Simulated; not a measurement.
## Geometry relaxation, with input and output: C$_{2}$H$_{6}$ClGa (part 1 of 3)

C$_{2}$H$_{6}$ClGa, computed with RKS PBE0-D4/def2-TZVP.

The geometry is a transition state displaced along its imaginary mode. The reaction was set up to form C2–H4 and to break Ga1–C2 and C3–H4 (atoms counted from 1 in the order of the input); sticks are drawn by distance alone. Figures and captions count atoms from 1; the log counts them from 0 in places.

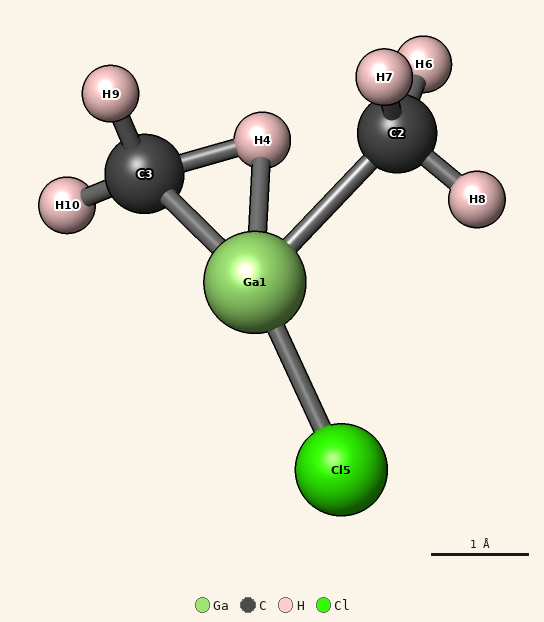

**Figure 1.** The input geometry (ball-and-stick view, seen at a tilt; atoms are numbered from 1 in the order of the input). Sticks mark near contacts. Bond lengths as drawn: Cl–Ga 2.14 Å, C–Ga 1.90 to 2.14 Å, C–H 1.08 to 1.27 Å and Ga–H 1.81 Å.

### Results in brief

```tsv
quantity	value
outcome	converged
total energy	−67062.2505 eV
mean-field energy	−67062.0822 eV
dispersion energy	−0.1683 eV
SCF solution under orbital rotations	stable
largest force (length of the vector) at the end	0.002 eV/Å
dipole moment	2.83 D
hardware	4 threads of Arm Neoverse V1, 23 GiB of memory available, shared host
wall time	2.1 min (CPU time 7.9 min)
peak memory	0.5 GiB
```

### The input
```yaml
crystal:
  periodic: [false, false, false]
  atoms:
    - {symbol: Ga, position_ang: [-0.422310, 0.559272, -0.905163]}
    - {symbol: C, position_ang: [0.935583, 0.557103, 0.747243]}
    - {symbol: C, position_ang: [-0.817216, -1.262213, -0.536682]}
    - {symbol: H, position_ang: [-0.272399, -0.648483, 0.433902]}
    - {symbol: Cl, position_ang: [-1.286921, 2.495869, -1.214090]}
    - {symbol: H, position_ang: [0.862577, 0.055842, 1.731085]}
    - {symbol: H, position_ang: [1.916940, 0.323172, 0.353956]}
    - {symbol: H, position_ang: [0.804955, 1.607897, 0.951013]}
    - {symbol: H, position_ang: [0.031878, -1.896709, -0.779101]}
    - {symbol: H, position_ang: [-1.753187, -1.791951, -0.781964]}
basis:
  gaussian: {orbitals: def2-TZVP}
hamiltonian: {xc: pbe0, dispersion: d4}
relax: {f_tol: 0.005, max_steps: 200}
```

Launched with:
```bash
dft run in.yaml --threads 4 --pin off --events-out ev --progress --plain --max-ram 9574MiB
```

### Log
```
Functional definition: PBE0
  name "PBE0"
  cite "Adamo & Barone, J. Chem. Phys. 110, 6158 (1999) doi:10.1063/1.478522"
  cite "Perdew, Burke & Ernzerhof, Phys. Rev. Lett. 77, 3865 (1996) doi:10.1103/PhysRevLett.77.3865"
  parent pbe
  parameter a = 0.25
  parameter kappa = 0.804
  parameter beta = 0.06672455060314922
  exchange = (1 - a)*pbe_x(kappa = kappa, mu = beta*pi^2/3) + a*exact_x
  correlation = pbe_c(beta = beta)
1305 factors; their error is unknown
mean field evaluation 1: about -67047.0741 eV, gradient 7.3e1 eV
mean field evaluation 2: about -67027.6868 eV, gradient 1.1e2 eV
mean field evaluation 4: about -67058.8915 eV, gradient 5.7e0 eV
mean field evaluation 8: about -67058.9597 eV, gradient 1.4e-1 eV
mean field evaluation 16: about -67059.1731 eV, gradient 3.3e-4 eV
mean field -67059.17305447 eV, -2464.3791554116 hartree, gradient 3.1e-5 eV, S^2 0.000000; 0 other end points of the search recorded, 0 dependent functions left out
the calculation of the forces begins
reference -67059.17308525 eV, -2464.3791565428 hartree; 33, 33 occupied and 150, 150 virtual orbitals, 1305 factors
relax step   1: F+E_penalty+E_count = -67059.34878483 eV  Δ(F+E_penalty+E_count) = +0.000e0 eV  max|allowed force component| = 2.425e0 eV/Å  Δτ_max = 0.0000 Å  (30 SCF iters, accepted)
these checks for a lower state are left out or cut short: starts, cluster_reference, orbital_swaps, neighbouring_geometries, increment
1305 factors; their error is unknown
mean field -67060.16705879 eV, -2464.4156843968 hartree, gradient 1.8e-5 eV, S^2 0.000000; 0 other end points of the search recorded, 0 dependent functions left out
[... from here on the field's lines of each further geometry are left out, up to the last ...]
relax step   2: F+E_penalty+E_count = -67060.34149904 eV  Δ(F+E_penalty+E_count) = -9.927e-1 eV  max|allowed force component| = 2.513e0 eV/Å  Δτ_max = 0.1933 Å  (36 SCF iters, accepted)
relax step   3: F+E_penalty+E_count = -67061.02507582 eV  Δ(F+E_penalty+E_count) = -6.836e-1 eV  max|allowed force component| = 1.513e0 eV/Å  Δτ_max = 0.1949 Å  (30 SCF iters, accepted)
relax step   4: F+E_penalty+E_count = -67061.48477835 eV  Δ(F+E_penalty+E_count) = -4.597e-1 eV  max|allowed force component| = 1.029e0 eV/Å  Δτ_max = 0.1947 Å  (29 SCF iters, accepted)
relax step   5: F+E_penalty+E_count = -67061.75028178 eV  Δ(F+E_penalty+E_count) = -2.655e-1 eV  max|allowed force component| = 8.598e-1 eV/Å  Δτ_max = 0.1998 Å  (29 SCF iters, accepted)
relax step   6: F+E_penalty+E_count = -67061.98151842 eV  Δ(F+E_penalty+E_count) = -2.312e-1 eV  max|allowed force component| = 5.001e-1 eV/Å  Δτ_max = 0.2000 Å  (28 SCF iters, accepted)
relax step   7: F+E_penalty+E_count = -67062.12455268 eV  Δ(F+E_penalty+E_count) = -1.430e-1 eV  max|allowed force component| = 3.017e-1 eV/Å  Δτ_max = 0.2000 Å  (29 SCF iters, accepted)
relax step   8: F+E_penalty+E_count = -67062.19369598 eV  Δ(F+E_penalty+E_count) = -6.914e-2 eV  max|allowed force component| = 3.365e-1 eV/Å  Δτ_max = 0.2000 Å  (27 SCF iters, accepted)
relax step   9: F+E_penalty+E_count = -67062.23910446 eV  Δ(F+E_penalty+E_count) = -4.541e-2 eV  max|allowed force component| = 1.477e-1 eV/Å  Δτ_max = 0.2000 Å  (29 SCF iters, accepted)
relax step  10: F+E_penalty+E_count = -67062.24576574 eV  Δ(F+E_penalty+E_count) = -6.661e-3 eV  max|allowed force component| = 1.154e-2 eV/Å  Δτ_max = 0.0697 Å  (30 SCF iters, accepted)
relax step  11: F+E_penalty+E_count = -67062.24595446 eV  Δ(F+E_penalty+E_count) = -1.887e-4 eV  max|allowed force component| = 9.672e-3 eV/Å  Δτ_max = 0.0099 Å  (32 SCF iters, accepted)
relax step  12: F+E_penalty+E_count = -67062.24598398 eV  Δ(F+E_penalty+E_count) = -2.953e-5 eV  max|allowed force component| = 1.121e-3 eV/Å  Δτ_max = 0.0066 Å  (31 SCF iters, accepted)
relax step  13: F+E_penalty+E_count = -67062.24599973 eV  Δ(F+E_penalty+E_count) = -1.575e-5 eV  max|allowed force component| = 7.098e-3 eV/Å  Δτ_max = 0.0096 Å  (31 SCF iters, accepted)
relax step  14: F+E_penalty+E_count = -67062.24603130 eV  Δ(F+E_penalty+E_count) = -3.157e-5 eV  max|allowed force component| = 2.520e-2 eV/Å  Δτ_max = 0.0260 Å  (29 SCF iters, accepted)
relax step  15: F+E_penalty+E_count = -67062.24606573 eV  Δ(F+E_penalty+E_count) = -3.443e-5 eV  max|allowed force component| = 3.760e-2 eV/Å  Δτ_max = 0.0190 Å  (31 SCF iters, accepted)
relax step  16: F+E_penalty+E_count = -67062.24611829 eV  Δ(F+E_penalty+E_count) = -5.256e-5 eV  max|allowed force component| = 4.438e-2 eV/Å  Δτ_max = 0.0172 Å  (31 SCF iters, accepted)
relax step  17: F+E_penalty+E_count = -67062.24618153 eV  Δ(F+E_penalty+E_count) = -6.324e-5 eV  max|allowed force component| = 4.536e-2 eV/Å  Δτ_max = 0.0247 Å  (29 SCF iters, accepted)
relax step  18: F+E_penalty+E_count = -67062.24626631 eV  Δ(F+E_penalty+E_count) = -8.478e-5 eV  max|allowed force component| = 5.422e-2 eV/Å  Δτ_max = 0.0279 Å  (29 SCF iters, accepted)
relax step  19: F+E_penalty+E_count = -67062.24632798 eV  Δ(F+E_penalty+E_count) = -6.167e-5 eV  max|allowed force component| = 5.932e-2 eV/Å  Δτ_max = 0.0284 Å  (29 SCF iters, accepted)
relax step  20: F+E_penalty+E_count = -67062.24646297 eV  Δ(F+E_penalty+E_count) = -1.350e-4 eV  max|allowed force component| = 7.182e-2 eV/Å  Δτ_max = 0.0348 Å  (29 SCF iters, accepted)
relax step  21: F+E_penalty+E_count = -67062.24665696 eV  Δ(F+E_penalty+E_count) = -1.940e-4 eV  max|allowed force component| = 6.478e-2 eV/Å  Δτ_max = 0.0120 Å  (30 SCF iters, accepted)
relax step  22: F+E_penalty+E_count = -67062.24695620 eV  Δ(F+E_penalty+E_count) = -2.992e-4 eV  max|allowed force component| = 4.321e-2 eV/Å  Δτ_max = 0.0250 Å  (30 SCF iters, accepted)
relax step  23: F+E_penalty+E_count = -67062.24733805 eV  Δ(F+E_penalty+E_count) = -3.818e-4 eV  max|allowed force component| = 4.773e-2 eV/Å  Δτ_max = 0.0570 Å  (29 SCF iters, accepted)
relax step  24: F+E_penalty+E_count = -67062.24749249 eV  Δ(F+E_penalty+E_count) = -1.544e-4 eV  max|allowed force component| = 8.200e-2 eV/Å  Δτ_max = 0.0667 Å  (29 SCF iters, accepted)
relax step  25: F+E_penalty+E_count = -67062.24793055 eV  Δ(F+E_penalty+E_count) = -4.381e-4 eV  max|allowed force component| = 1.779e-2 eV/Å  Δτ_max = 0.0048 Å  (31 SCF iters, accepted)
relax step  26: F+E_penalty+E_count = -67062.24819688 eV  Δ(F+E_penalty+E_count) = -2.663e-4 eV  max|allowed force component| = 4.866e-3 eV/Å  Δτ_max = 0.0272 Å  (30 SCF iters, accepted)
relax step  27: F+E_penalty+E_count = -67062.24506784 eV  Δ(F+E_penalty+E_count) = +3.129e-3 eV  max|allowed force component| = 2.966e-1 eV/Å  Δτ_max = 0.1429 Å  (28 SCF iters, rejected (line search))
relax step  28: F+E_penalty+E_count = -67062.24854190 eV  Δ(F+E_penalty+E_count) = -3.450e-4 eV  max|allowed force component| = 1.210e-2 eV/Å  Δτ_max = 0.0436 Å  (29 SCF iters, accepted)
relax step  29: F+E_penalty+E_count = -67062.24773300 eV  Δ(F+E_penalty+E_count) = +8.089e-4 eV  max|allowed force component| = 1.819e-1 eV/Å  Δτ_max = 0.0987 Å  (29 SCF iters, rejected (line search))
relax step  30: F+E_penalty+E_count = -67062.24885262 eV  Δ(F+E_penalty+E_count) = -3.107e-4 eV  max|allowed force component| = 2.332e-2 eV/Å  Δτ_max = 0.0409 Å  (29 SCF iters, accepted)
relax step  31: F+E_penalty+E_count = -67062.24905557 eV  Δ(F+E_penalty+E_count) = -2.030e-4 eV  max|allowed force component| = 6.159e-2 eV/Å  Δτ_max = 0.0487 Å  (30 SCF iters, accepted)
relax step  32: F+E_penalty+E_count = -67062.24923836 eV  Δ(F+E_penalty+E_count) = -1.828e-4 eV  max|allowed force component| = 4.438e-2 eV/Å  Δτ_max = 0.0168 Å  (29 SCF iters, accepted)
relax step  33: F+E_penalty+E_count = -67062.24916551 eV  Δ(F+E_penalty+E_count) = +7.285e-5 eV  max|allowed force component| = 1.046e-1 eV/Å  Δτ_max = 0.0952 Å  (29 SCF iters, rejected (line search))
relax step  34: F+E_penalty+E_count = -67062.24964517 eV  Δ(F+E_penalty+E_count) = -4.068e-4 eV  max|allowed force component| = 1.281e-2 eV/Å  Δτ_max = 0.0472 Å  (30 SCF iters, accepted)
relax step  35: F+E_penalty+E_count = -67062.24988121 eV  Δ(F+E_penalty+E_count) = -2.360e-4 eV  max|allowed force component| = 4.365e-2 eV/Å  Δτ_max = 0.0549 Å  (30 SCF iters, accepted)
relax step  36: F+E_penalty+E_count = -67062.25004223 eV  Δ(F+E_penalty+E_count) = -1.610e-4 eV  max|allowed force component| = 3.712e-2 eV/Å  Δτ_max = 0.0128 Å  (31 SCF iters, accepted)
relax step  37: F+E_penalty+E_count = -67062.24919444 eV  Δ(F+E_penalty+E_count) = +8.478e-4 eV  max|allowed force component| = 1.489e-1 eV/Å  Δτ_max = 0.0293 Å  (31 SCF iters, rejected (line search))
relax step  38: F+E_penalty+E_count = -67062.25019271 eV  Δ(F+E_penalty+E_count) = -1.505e-4 eV  max|allowed force component| = 4.078e-3 eV/Å  Δτ_max = 0.0143 Å  (31 SCF iters, accepted)
relax step  39: F+E_penalty+E_count = -67062.25038446 eV  Δ(F+E_penalty+E_count) = -1.918e-4 eV  max|allowed force component| = 1.386e-2 eV/Å  Δτ_max = 0.0420 Å  (29 SCF iters, accepted)
relax step  40: F+E_penalty+E_count = -67062.24978191 eV  Δ(F+E_penalty+E_count) = +6.026e-4 eV  max|allowed force component| = 1.405e-1 eV/Å  Δτ_max = 0.0793 Å  (30 SCF iters, rejected (line search))
relax step  41: F+E_penalty+E_count = -67062.24385675 eV  Δ(F+E_penalty+E_count) = +6.528e-3 eV  max|allowed force component| = 2.205e-1 eV/Å  Δτ_max = 0.0396 Å  (30 SCF iters, rejected (line search))
the calculation of the forces begins
reference -67062.08218810 eV, -2464.4860641008 hartree; 33, 33 occupied and 150, 150 virtual orbitals, 1305 factors
relax step  42: F+E_penalty+E_count = -67062.25047125 eV  Δ(F+E_penalty+E_count) = -8.679e-5 eV  max|allowed force component| = 1.386e-3 eV/Å  Δτ_max = 0.0112 Å  (31 SCF iters, accepted)
1305 factors; their error is unknown
mean field evaluation 320: about -67062.0822 eV, gradient 1.6e-2 eV
```

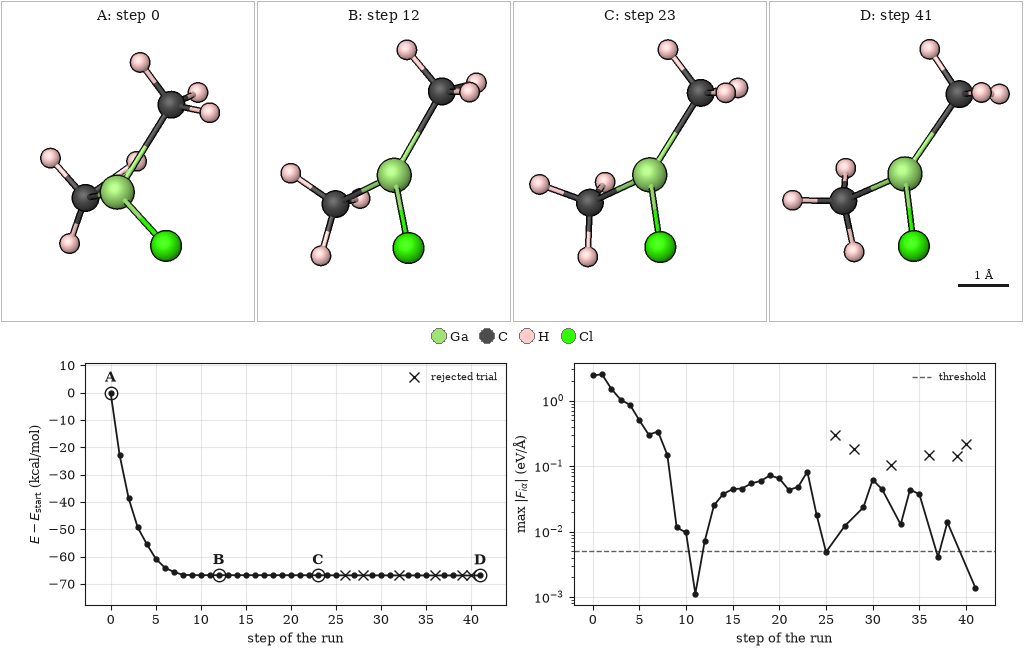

**Figure 2.** Frames of the relaxation (ball-and-stick view, seen at a tilt) above the curves, on which the letters mark them (the first geometry is step 0 here and step 1 in the log).

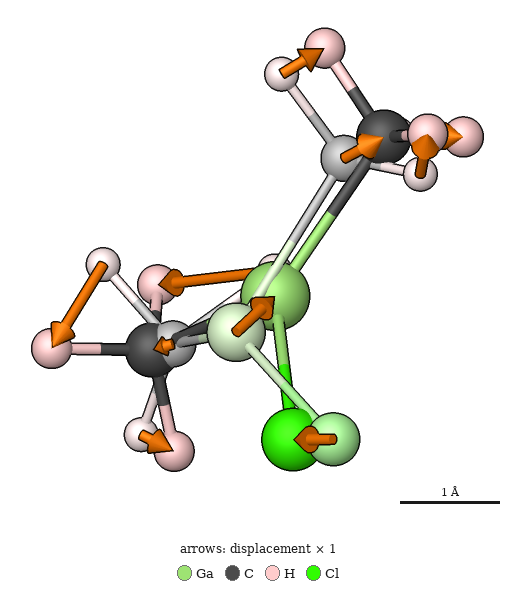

**Figure 3.** Start (faint) and end (solid) with the displacements as orange arrows, at true length (ball-and-stick view, seen at a tilt). The two geometries are laid on each other by the best rigid fit. The energy falls by 66.9 kcal/mol in 41 geometry steps. Largest force component: 2.4 eV/Å at the start, 0.0014 eV/Å at the end. The line search rejected the trial steps at points 26, 28, 32, 36, 39, 40 (counted from 0) and went back. The largest move after the best rigid fit is that of H4, 1.60 Å. By element the largest moves are H 1.60 Å, Ga 0.70 Å, Cl 0.58 Å, C 0.56 Å. Among the contacts that change: Ga1–H4 1.809 → 2.574 Å, Ga1–C2 2.139 → 1.956 Å, C3–H4 1.271 → 1.091 Å, Ga1–C3 1.900 → 1.956 Å. Bonds break: Ga1–H4 (1.81 → 2.57 Å). Among the angles that change: Ga1–C3–H4 66.2° → 112.2°, C2–Ga1–C3 88.9° → 131.7°, H4–C3–H10 139.9° → 109.3°. (Atoms are counted from 1 in the order of the input.)

```
mean field -67062.08215661 eV, -2464.4860629434 hartree, gradient 1.9e-5 eV, S^2 0.000000; 1 other end points of the search recorded, 0 dependent functions left out
the calculation of the forces begins
reference -67062.08218810 eV, -2464.4860641008 hartree; 33, 33 occupied and 150, 150 virtual orbitals, 1305 factors
Total energy: -67062.25050275 eV, -2464.4922495500 hartree
Atom 0 at    -0.218974     0.371454    -0.280383 Å, force     0.000003     0.000529     0.000318 eV/Å
Atom 1 at     1.169603     1.023037     0.933064 Å, force    -0.000398     0.000305     0.000074 eV/Å
Atom 2 at    -0.916309    -1.424994    -0.613216 Å, force    -0.000012    -0.000093     0.000547 eV/Å
Atom 3 at    -0.548453    -2.151217     0.112591 Å, force     0.001386    -0.000502    -0.001014 eV/Å
Atom 4 at    -1.168316     1.910360    -1.484569 Å, force     0.000002    -0.000185    -0.000223 eV/Å
Atom 5 at     0.826613     0.936962     1.967630 Å, force    -0.000445     0.000732     0.000049 eV/Å
Atom 6 at     2.077710     0.423417     0.837882 Å, force    -0.000311    -0.000495     0.000693 eV/Å
Atom 7 at     1.403216     2.067309     0.728264 Å, force     0.000796    -0.000426    -0.000354 eV/Å
Atom 8 at    -0.617747    -1.747858    -1.613782 Å, force    -0.001019    -0.000008    -0.000447 eV/Å
Atom 9 at    -2.007444    -1.408672    -0.587282 Å, force    -0.000001     0.000143     0.000356 eV/Å
Dipole moment:     0.256570    -0.418733     0.325962 e Å
```

### Trajectory as extended XYZ (Å, eV, eV/Å), 42 frames, from step=1 to step=42
```
10
Properties=species:S:1:pos:R:3:forces:R:3 step=1 energy=-67059.34878
Ga   -0.4223    0.5593   -0.9052    0.6313   0.4385   0.7002
C     0.9356    0.5571    0.7472    0.1134   0.7118  -0.3093
C    -0.8172   -1.2622   -0.5367    0.4371   0.1846   0.2102
H    -0.2724   -0.6485    0.4339   -2.1458  -2.4248  -0.5393
Cl   -1.2869    2.4959   -1.2141   -0.0500  -0.0528  -0.2156
H     0.8626    0.0558    1.7311   -0.4411  -0.0897  -0.6103
H     1.9169    0.3232    0.3540    0.4133   0.2970  -0.0061
H     0.8050    1.6079    0.9510    0.6022   0.6320   0.2891
H     0.0319   -1.8967   -0.7791    0.1949  -0.0711  -0.2790
H    -1.7532   -1.7920   -0.7820    0.2445   0.3745   0.7601
```
